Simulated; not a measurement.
Single-point calculation, with input and output: WS2

WS2 (P6₃/mmc, 6 atoms in the cell), computed with DFT PBE, scalar-relativistic, plane waves, PAW, spin-polarised.

The structure derives from an entry of the Crystallography Open Database. Figures and captions count atoms from 1; the log counts them from 0 in places.

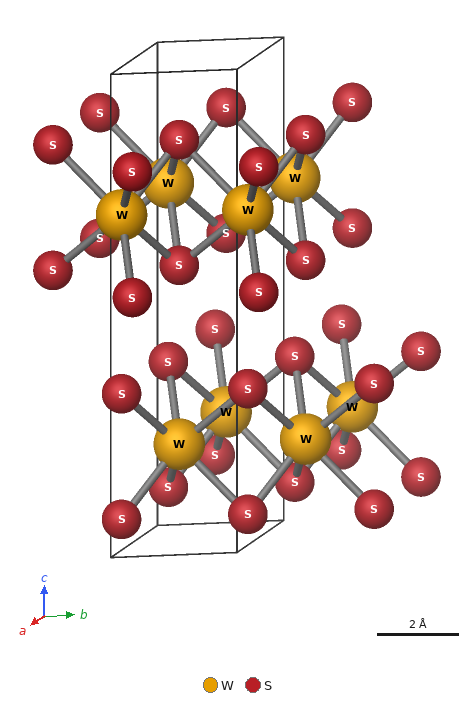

Fig. 1: The structure as given in the input (ball-and-stick view of the cell of the calculation, repeated 2 × 2 × 1, seen slightly off an axis; bonded neighbours outside the cell are drawn too). An atom can appear more than once, as a periodic image. Near neighbours in the periodic cell (some may lie outside the picture): W has 6 S at 2.45 Å; S has 3 W at 2.45 Å.

**Input**
```yaml
crystal:
  lattice:
    - [3.1799994882, 0.0, 0.0]
    - [-1.5899997442, 2.7539603408, 0.0]
    - [0.0, 0.0, 12.499999323]
  atoms:
    - { symbol: W, position: [0.3333333333, 0.6666666667, 0.25], spin: 2.0 }
    - { symbol: W, position: [0.6666666667, 0.3333333333, 0.75], spin: -2.0 }
    - { symbol: S, position: [0.3333333333, 0.6666666667, 0.62] }
    - { symbol: S, position: [0.6666666667, 0.3333333333, 0.12] }
    - { symbol: S, position: [0.3333333333, 0.6666666667, 0.88] }
    - { symbol: S, position: [0.6666666667, 0.3333333333, 0.38] }
basis:
  ecutwfc: 420
  ecutrho_ratio: 4
kpoints:
  mp_grid: { grid: [8, 8, 2] }
hamiltonian:
  xc: pbe
scf:
  occupations: { method: gaussian, width: 0.05 }
output:
  forces: true
  stress: true
  eigenvalues: true
  populations: true
magnetization:
  spin_polarized: true
```

Machine: 4 threads of Arm Neoverse V1, 24 GiB of memory available, shared host.

Launch command:
```bash
dft run input.yaml --threads 4 --pin off --max-ram 8192MiB --backend cpu --events-out ev --progress --plain --runs-dir out
```

**The program's output**
```
Engine: dft, aarch64-unknown-linux-gnu
Pseudopotentials: kind: paw
Pseudopotential: W, paw, valence charge 14, recommended cutoff 420 eV (normal), W.paw
Pseudopotential: S, paw, valence charge 6, recommended cutoff 420 eV (normal), S.paw
Functional definition: PBE
  parameter kappa = 0.804
  parameter beta = 0.06672455060314922
  exchange = pbe_x(kappa = kappa, mu = beta*pi^2/3)
  correlation = pbe_c(beta = beta)
Crystal: 6 atoms, lattice volume = 109.470 Å³
Basis set: ecut = 420 eV, 2129 PW (Γ), exchange–correlation on 48×48×180 points (8 copies of the dense FFT grid, shifted against one another)
Bands: 34, of which v1, the nominal top of the filled ones, is band 26 counted from 1 (25 counted from 0)
Symmetry: 12 space group operations
Space group: P-6m2 (ITA 187), of the structure as read, at distance tolerance 4.8e-5 Å
Magnetic group: BNS 194.267 (UNI 1497), of the structure as read, at distance tolerance 4.8e-5 Å
k-points: 20 of 128 (time reversal used)
Non-local potential: W, projectors of the file, l = 0: 3, l = 1: 2, l = 2: 2, l = 3: 1
Non-local potential: S, projectors of the file, l = 0: 2, l = 1: 2, l = 2: 2
PAW form: soft (Blöchl's): semilocal exchange-correlation on the pseudo side does not see the compensation charge
PAW one-centre angular grid: W, 590 points (default); XC on 64 Gauss nodes
PAW one-centre angular grid: S, 110 points (default); XC on 64 Gauss nodes
Initial density: superposition of atomic densities (chi_scale 0.1, normalization cell)
Starting moments: Σ|m| = 4 μB on 2 of 6 sites
Starting magnetic order: antiferromagnet; an inversion exchanges its spin sublattices: spin-degenerate at every k-point
Initial wavefunctions: pseudopotential atomic-orbital guess
Functional: x = pbe(κ = 0.804, μ = 0.2195149727645171), c = pbe(β = 0.06672455060314922)
SCF iter   1: F=—  HF=-24384.015878 eV  |F-HF|=—  |Δ(HF+E_count)|=         —  Δρ=4.29e-2 (↑4.29e-2 ↓4.29e-2)  dr2=2.56e0  dr2_m=1.32e0  M=0.000 μB ∫|m|=0.507 μB  β_m=0.30  ethr=3.10e-3  ⟨swp⟩=6.7  Hψ=6521  notcnv=0
Mixer restart at iter 1: flushing history
preconditioner: auto → Resta (q_TF=auto, 2.410 Å⁻¹)  ε∞=6.8  [insulator: Δε(μ)=1.094 eV  Ē_g=8.838 eV  σ=0.050 eV  W_gap=1.00  n_scr=26 (ndim 8)  ℏωp=21.3 eV  f_vac=0.001  D(μ)=0.00/eV (n_scr^D=0)  ε∞_Penn≈6.8]
spin=Collinear: Resta preconditioning applied to the charge; magnetization (m = ρ↑ − ρ↓) channel mixes plain (no charge-response kernel on spin).
SCF iter   2: F=—  HF=-24383.188113 eV  |F-HF|=—  |Δ(HF+E_count)|=   8.28e-1  Δρ=3.06e-2 (↑3.06e-2 ↓3.06e-2)  dr2=1.22e0  dr2_m=6.71e-1  M=0.000 μB ∫|m|=0.393 μB  β_m=0.65  ethr=3.10e-3  ⟨swp⟩=2.0  Hψ=1922  notcnv=0  defer=82
SCF iter   3: F=—  HF=-24382.557846 eV  |F-HF|=—  |Δ(HF+E_count)|=   6.30e-1  Δρ=3.48e-3 (↑3.48e-3 ↓3.47e-3)  dr2=9.05e-2  dr2_m=2.57e-3  M=0.000 μB ∫|m|=0.083 μB  β_m=0.82  ethr=2.34e-3  ⟨swp⟩=3.0  Hψ=2730  notcnv=0  defer=82
SCF iter   4: F=—  HF=-24382.685587 eV  |F-HF|=—  |Δ(HF+E_count)|=   1.28e-1  Δρ=1.33e-3 (↑1.33e-3 ↓1.33e-3)  dr2=3.25e-2  dr2_m=1.83e-4  M=0.000 μB ∫|m|=0.019 μB  β_m=0.91  ethr=1.74e-4  ⟨swp⟩=3.0  Hψ=2972  notcnv=0  defer=92
SCF iter   5: F=—  HF=-24382.668781 eV  |F-HF|=—  |Δ(HF+E_count)|=   1.68e-2  Δρ=7.66e-4 (↑7.66e-4 ↓7.65e-4)  dr2=5.24e-3  dr2_m=9.28e-6  M=0.000 μB ∫|m|=0.004 μB  β_m=0.85  ethr=6.26e-5  ⟨swp⟩=2.8  Hψ=2408  notcnv=0  defer=92
SCF iter   6: F=—  HF=-24382.678231 eV  |F-HF|=—  |Δ(HF+E_count)|=   9.45e-3  Δρ=3.78e-4 (↑3.78e-4 ↓3.78e-4)  dr2=1.42e-3  dr2_m=2.31e-7  M=0.000 μB ∫|m|=0.001 μB  β_m=0.92  ethr=1.01e-5  ⟨swp⟩=2.0  Hψ=1952  notcnv=0  defer=92
SCF iter   7: F=—  HF=-24382.679958 eV  |F-HF|=—  |Δ(HF+E_count)|=   1.73e-3  Δρ=4.82e-5 (↑4.82e-5 ↓4.82e-5)  dr2=1.82e-5  dr2_m=4.13e-8  M=0.000 μB ∫|m|=0.000 μB  β_m=0.96  ethr=2.74e-6  ⟨swp⟩=2.1  Hψ=2162  notcnv=0  defer=92
SCF iter   8: F=—  HF=-24382.679982 eV  |F-HF|=—  |Δ(HF+E_count)|=   2.43e-5  Δρ=1.47e-5 (↑1.47e-5 ↓1.47e-5)  dr2=1.66e-6  dr2_m=1.36e-8  M=0.000 μB ∫|m|=0.000 μB  β_m=0.98  ethr=3.49e-8  ⟨swp⟩=2.0  Hψ=2088  notcnv=0  defer=92
SCF iter   9: F=—  HF=-24382.679985 eV  |F-HF|=—  |Δ(HF+E_count)|=   3.11e-6  Δρ=3.03e-6 (↑3.03e-6 ↓3.00e-6)  dr2=8.19e-8  dr2_m=3.48e-10  M=0.000 μB ∫|m|=0.000 μB  β_m=0.99  ethr=3.19e-9  ⟨swp⟩=2.2  Hψ=2225  notcnv=0  defer=92
SCF iter  10: F=—  HF=-24382.679985 eV  |F-HF|=—  |Δ(HF+E_count)|=   1.38e-7  Δρ=6.14e-7 (↑6.14e-7 ↓6.13e-7)  dr2=2.73e-9  dr2_m=1.16e-11  M=0.000 μB ∫|m|=0.000 μB  β_m=1.00  ethr=1.57e-10  ⟨swp⟩=2.0  Hψ=2060  notcnv=0  defer=92
SCF iter  11: F=-24382.679985 eV  HF=-24382.679985 eV  |F-HF|=2.00e-10  |Δ(HF+E_count)|=   4.47e-9  Δρ=1.59e-7 (↑1.52e-7 ↓1.59e-7)  dr2=2.96e-10  dr2_m=1.93e-13  M=0.000 μB ∫|m|=0.000 μB  ethr=5.25e-12  ⟨swp⟩=6.8  Hψ=5138  notcnv=0
SCF 1 converged in 11 iterations: F = -24382.679985 eV  dr2 = 2.96e-10
  greatest PAW one-centre occupation: 1.000 electrons in one spin orbital (limit 2), on the W atom at site 1 (counted from 0), in its partial waves of l = 0
```

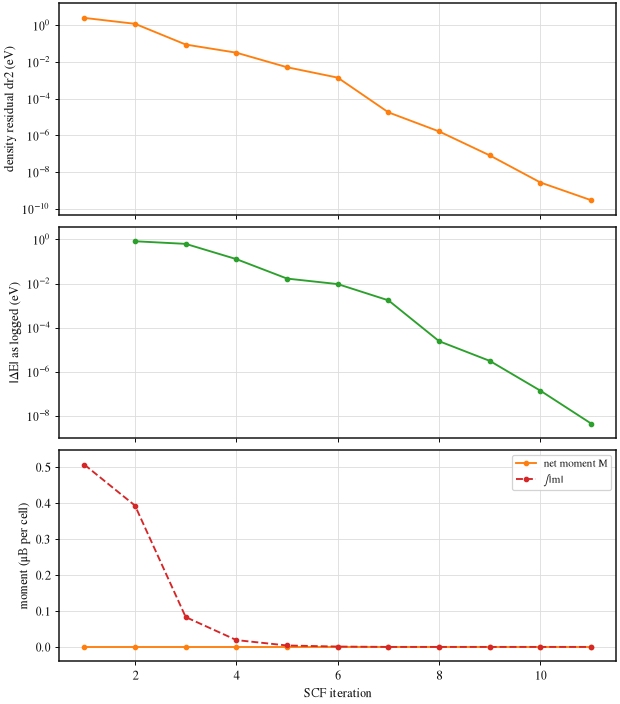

Fig. 2: Convergence of the self-consistent field: density residual dr2, size of the energy change and magnetic moment against the SCF iteration. The residual falls at every step. The net moment stays at 0.0 μB per cell, and ∫|m| falls to zero.

```
WARN: the starting moments were not kept: the SCF closed with an absolute magnetisation of 1.0e-6 μB, where they sum to 4 μB in size (2 sites). That is at most 0.1 of that sum. Measured as dr2_m measures the in/out step, that magnetisation stands 5.6e-14 eV from none, at or under the dr2_threshold of 1.0e-7 eV: it is no larger than a step whose dr2_m would equal this threshold. The system may hold no moment; this SCF shows only that its start led to no more than that. To try another start: raise the starting moments (crystal.atoms[].spin, magnetization.per_species, magnetization.initial_magnetization, or on a non-collinear deck that types none of these the spinor_matrix: blocks that start its atoms; where the total moment is fixed, keep their sum and leave initial_magnetization as it is; typed ones take the place of any that the run laid by itself, positive ones on a crystal's lanthanoids without a Hubbard term where scf.initial_density.shell_occupations: [] is typed) or, if the notice of its spin-set hold's release reads "site moments contracting" or "site moments show no strong build", lengthen the hold (scf.mixing.spin_hold: { on: { confirm: 4 } }). Each may lead to a state that holds a moment. A second SCF, from the converged charge density, with the starting moments and any scf.initial_density.shell_occupations laid on it anew, would have followed, and was not run: the deck does not ask for one (magnetization.retry_lost_moments is false, the default). To let it run, set magnetization.retry_lost_moments: true and run the deck again, where that key's refused combinations let it; where memory then withholds it, that run's warning says so.
SCF converged after 11 iterations
Magnetization: 0.0000 μB (26.0000 up, 26.0000 down)
Absolute magnetization: 0.0000 μB (∫|ρ↑−ρ↓|, with the PAW one-centre terms)
Spin contamination: 0.0000 ħ² per cell (⟨S²⟩ above its minimum at these occupations)
Per-site moments (μB) at R_I (Å): [(-1.451408861646244e-7, 1.0113759448707633), (1.5083279854055816e-7, 1.011375944870763), (-7.808810510203441e-8, 1.0113759448707635), (7.436468083994074e-8, 1.0113759448707635), (-7.808810516741053e-8, 1.011375944870763), (7.43646808792555e-8, 1.0113759448707633)]
Free energy (F): -24382.679985 eV
Harris-Foulkes:  -24382.679985 eV  (|F-HF|=2.00e-10)
Internal energy: -24382.679985 eV  (E = F + TS)
E sigma→0 (E₀):  -24382.679985 eV
Fermi energy:    11.679615 eV
--- Per-component energies (eV) ---
  E_band       = -391.340883
  E_kinetic    = 1325.512056
  E_local      = -3460.135104  (includes V_loc(G=0)·N_el)
  E_nonlocal   = 114.405872
  E_hartree    = 1362.772325
  E_xc         = -921.930266
  E_vxc        = -826.960613  (∫ρ·V_xc dr)
  E_paw        = -19525.759740  (= ΣΔE_a)
  E_vpaw       = -269.708583  (= ΣTr[D̂ρ^β])
  E_aug_tail   = -0.000110  (compensation charges beyond the density's cutoff)
  E_ewald      = -3277.545018
  E_smearing   = -0.000000  (= −TS)
  E_closure    = 0.000000  (closes the sum)
  Σ components = -24382.679985   (vs F -24382.679985, Δ=0.00e0)
--- Forces (eV/Å), atoms counted from 1 ---
  atom   1  W      0.00000000    -0.00000000     0.00000000
  atom   2  W     -0.00000000     0.00000000     0.00000000
  atom   3  S     -0.00000000    -0.00000000     1.05708049
  atom   4  S      0.00000000     0.00000000     1.05707691
  atom   5  S     -0.00000000    -0.00000000    -1.05708049
  atom   6  S      0.00000000     0.00000000    -1.05707691
  max |Σ_I F_I| component: 2.22e-16 eV/Å
--- Stress (GPa, compression-positive) ---
       -2.045522       0.000000       0.000000
       -0.000000      -2.045522       0.000000
        0.000000       0.000000      -6.960919
  P = ⅓ Tr σ = -3.6840 GPa (-36.840 kbar)
--- Band table (eV; the first three rows and the last of 40) ---
  k-point 0 ↑: bands = ["-63.3558", "-63.3558", "-27.6131", "-27.6130", "-27.4455", "-27.4455", "-27.4455", "-27.4455", "-4.0542", "-3.8004", "-2.7308", "-2.2847", "3.8375", "4.9006", "7.3858", "8.1068", "8.1068", "8.1233", "8.1233", "9.2422", "9.2422", "9.3006", "9.3006", "9.7005", "9.9592", "11.1055", "13.4108", "13.4108", "13.4926", "13.4926", "13.5124", "13.5124", "13.5953", "13.5953"]
  k-point 1 ↑: bands = ["-63.3558", "-63.3558", "-27.6131", "-27.6131", "-27.4455", "-27.4455", "-27.4455", "-27.4455", "-3.9445", "-3.9445", "-2.4940", "-2.4940", "4.2895", "4.2895", "8.1149", "8.1149", "8.1149", "8.1149", "8.3419", "8.3419", "9.2714", "9.2714", "9.2714", "9.2714", "10.8164", "10.8164", "13.4561", "13.4561", "13.4561", "13.4561", "13.5490", "13.5490", "13.5490", "13.5490"]
  k-point 2 ↑: bands = ["-63.3534", "-63.3533", "-27.6046", "-27.6045", "-27.4940", "-27.4940", "-27.4569", "-27.4568", "-3.8057", "-3.5532", "-2.6113", "-2.1930", "4.1472", "5.2076", "7.1085", "7.4529", "7.4939", "8.3363", "8.3682", "8.3813", "8.8637", "8.9329", "9.1585", "9.8622", "9.9913", "10.6693", "12.9324", "13.2048", "13.3020", "13.3324", "13.4277", "13.5003", "13.8577", "13.9529"]
  k-point 19 ↓: bands = ["-63.3375", "-63.3375", "-27.7126", "-27.7126", "-27.6221", "-27.6221", "-27.5483", "-27.5483", "-1.5790", "-1.5790", "-1.4937", "-1.4937", "5.0873", "5.0873", "5.1915", "5.1915", "6.4076", "6.4076", "6.9302", "6.9302", "7.5335", "7.5335", "8.2301", "8.2301", "10.5020", "10.5021", "12.8687", "12.8687", "13.7447", "13.7447", "14.3240", "14.3240", "15.6609", "15.6609"]
--- Löwdin populations: 6 sites ---
  site symbol       q [e]    m [muB]
     0      W     13.5071    -0.0000
     1      W     13.5071     0.0000
     2      S      6.1320    -0.0000
     3      S      6.1320     0.0000
     4      S      6.1320    -0.0000
     5      S      6.1320     0.0000
  spilling = 0.008807 (of n_electrons = 52.000000)
```

**File populations.tsv**
```
# site	symbol	l	j	q_up	q_dn
# orbitals = lowdin
# n_electrons = 52.000000
# spilling = 0.008807
0	W	0_5S	-	0.989620	0.989620
0	W	0_6S	-	0.307622	0.307622
0	W	1_5P	-	2.998334	2.998334
0	W	2_5D	-	2.457978	2.457979
1	W	0_5S	-	0.989620	0.989620
1	W	0_6S	-	0.307622	0.307622
1	W	1_5P	-	2.998334	2.998334
1	W	2_5D	-	2.457980	2.457980
2	S	0_3S	-	0.900003	0.900003
2	S	1_3P	-	2.165973	2.165973
3	S	0_3S	-	0.900003	0.900003
3	S	1_3P	-	2.165974	2.165974
4	S	0_3S	-	0.900003	0.900003
4	S	1_3P	-	2.165973	2.165973
5	S	0_3S	-	0.900003	0.900003
5	S	1_3P	-	2.165974	2.165974
```

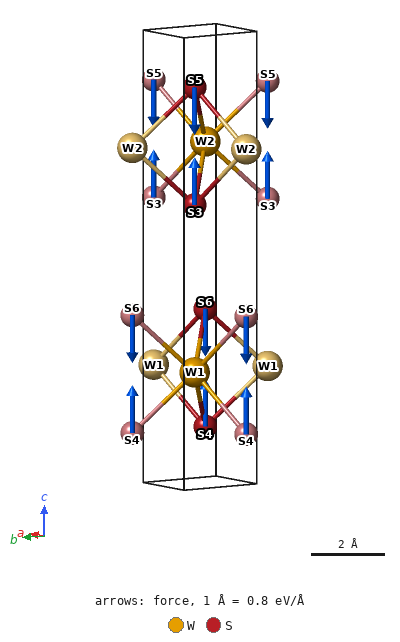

Fig. 3: Forces on the atoms as blue arrows (ball-and-stick view of the cell of the calculation, seen at an oblique angle; neighbours outside the cell are drawn fainter; atoms are numbered from 1 in the order of the input). The largest act on all 4 S atoms (1.06 eV/Å). The geometry is not a stationary point of this energy.

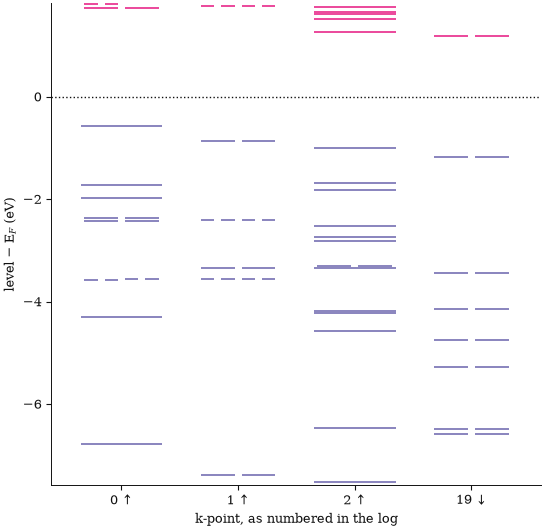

Fig. 4: Kohn–Sham levels near the Fermi level (dotted) at the few k-points that the log prints; levels within 0.02 eV of each other stand side by side. Among these points the highest filled and lowest empty levels are 1.76 eV apart; the gap on the full mesh, 1.15 eV, has an edge at a point that isn't printed.

**Key numbers**

- outcome: converged
- space group (tolerance 0.01 Å): P6₃/mmc (194)
- electrons treated: 52
- free energy: −24382.6800 eV
- Fermi energy: 11.680 eV
- gap on the k-point mesh: 1.15 eV
- net moment of the cell: 0.00 μB
- integrated absolute moment: 0.00 μB
- pressure: −3.68 GPa
- largest force (length of the vector): 1.057 eV/Å
- wall time: 13 s (CPU time 51 s)
- peak memory: 0.51 GiB

**Notes**

The program warns: some starting moments were not kept. Spin–orbit coupling is left out, which matters for W.
